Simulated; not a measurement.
# Zn₀.₆₈₈Cd₀.₃₁₂Se: bonds in an alloy

A zinc-blende alloy, Zn₀.₆₈₈Cd₀.₃₁₂Se, in a cell of 64 atoms, relaxed to a mean lattice constant of 5.876 Å. A PBE calculation by the program (a plane-wave cutoff of 420 eV and 2 × 2 × 2 k-points). The mixed sites were filled with the most evenly mixed of several hundred random fillings, and cell and atoms were relaxed.

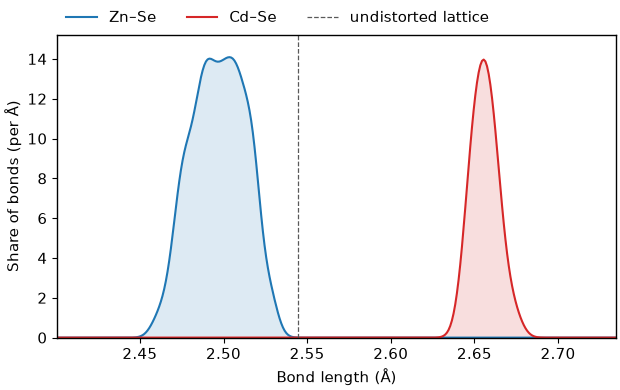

Zn–Se bonds average 2.497 Å and Cd–Se bonds 2.656 Å. On the undistorted lattice of this size all of them would measure 2.544 Å (dashed). Diffraction measures that mean lattice, while each kind of bond stays nearer to its own length. The curves are smoothed by 0.005 Å.

Measured cost: 22 min on 4 threads of Arm Neoverse V1, shared host (cell relaxation, PBE, Zn11Cd5Se16, 64 atoms, k-mesh 2×2×2, cutoff 420 eV).
